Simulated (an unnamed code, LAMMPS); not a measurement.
## Glassy 60SiO2-7Al2O3-17Li2O-17SrO (mol %) (89 atoms): a reference run and its variants

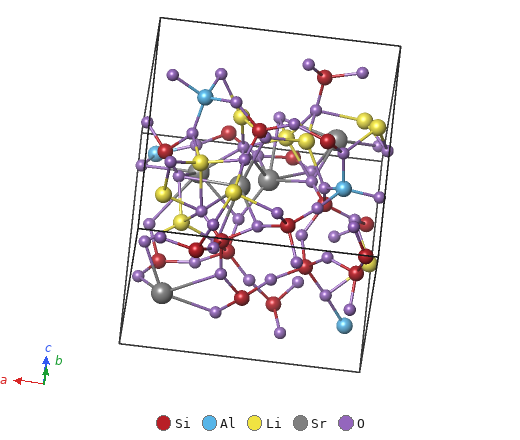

The cell (silicon red, aluminium blue, lithium yellow, strontium grey, oxygen purple). Some periodic images of atoms are drawn too.

Density of this cell: 2.88 g/cm³. The cell holds 89 atoms: 18 Si, 4 Al, 10 Li, 5 Sr and 52 O. Its edges and angles: a = 10.400 Å, b = 10.400 Å, c = 10.400 Å, α = 90.0°, β = 90.0°, γ = 90.0°. 89 atoms (18 Si, 4 Al, 10 Li, 5 Sr, 52 O) placed at random at 2.76 g/cm³, melted at 4000 K for 10 ps at fixed volume with the Morse and Coulomb pair potential with partial charges (Pedone, Malavasi, Menziani, Cormack and Segre, J. Phys. Chem. B 110, 11780 (2006)). Quenched from 4000 K to 300 K at 50 K/ps and fixed volume, held 10 ps at zero pressure.

Geometry: as in the input.

Reference run: Kohn-Sham DFT, PBE, PAW (set soft_2), plane waves (unnamed code), cutoff 420 eV, Γ point, fixed occupations.

| Property | Result |
| --- | --- |
| r.m.s. force component | 1.279 eV/Å |
| pressure | 5.189 GPa |
| gap (highest filled to lowest empty level) | 2.895 eV |
| SCF cycles | 10 |
| time | 33 s on 4 threads of Arm Neoverse N1, shared host |

**Question.** The same geometry is run again with each of these changes. How far do the results move, and how long does each run take?
- functional PBE0
- dispersion D3(BJ)
- norm-conserving potentials (1240 eV)
- cutoff 250 eV

Each row is set against the plane-wave reference (Kohn-Sham DFT, PBE, PAW (set soft_2), plane waves; r.m.s. force component 1.28 eV/Å). Energies are set beside the reference only for runs with its functional, potentials and electron count. The program adds a Pulay correction for the finite basis to its stress, so pressure follows the cutoff otherwise than in a code without one. Times are for 4 threads of Arm Neoverse N1, shared host. The reference's time includes grids, which some other runs skip.

```csv
run,"Δ force, r.m.s. (meV/Å)",share of r.m.s. force (%),Δ energy (meV/atom),Δ pressure (GPa),Δ gap (eV),cycles,time,host memory (GiB)
reference,-,-,-,-,-,10,33 s,1.4
functional PBE0,171,13.4,-,-4.49,2.29,18,6.7 min,3.4
dispersion D3(BJ),8.37,0.654,-,-2.21,0,10,29 s,1.4
norm-conserving potentials (1240 eV),13.6,1.07,-,0.0263,0.0033,13,2 min,4.7
cutoff 250 eV,146,11.4,1122,2.05,-0.103,11,15 s,0.82
```

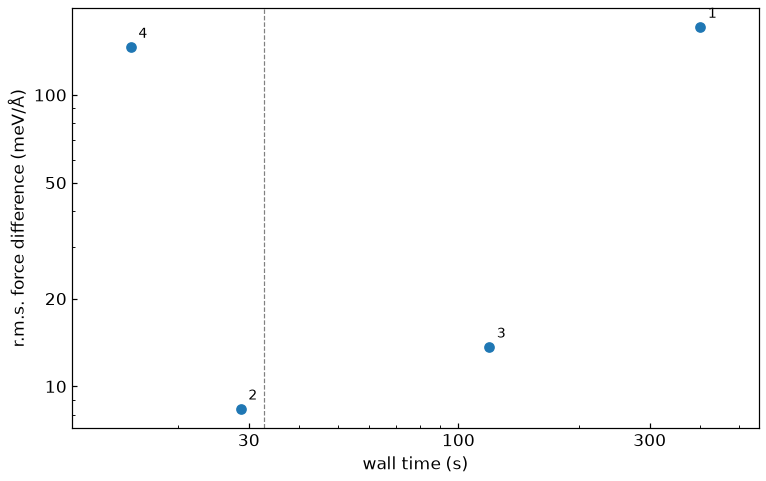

Force difference from the reference against wall time; the dashed line marks the reference's time. Points: 1 functional PBE0; 2 dispersion D3(BJ); 3 norm-conserving potentials (1240 eV); 4 cutoff 250 eV.

Among the changes of functional, dispersion, potentials or spin set against this reference, functional PBE0 moves the forces most, by 171 meV/Å r.m.s. (13 %). The setting cutoff 250 eV changes forces by 146 meV/Å r.m.s. The gap changes by +2.29 eV with PBE0. 

[Logs are printed without paths, hosts, clocks, repeated set-up lines and the standing remarks that a program may print on its own settings, such as how far it seeks lower states.]

[Hosts, paths, dates, database ids (printed as entryN), source tags and the programs' standing remarks are cut or masked in the printed files.]
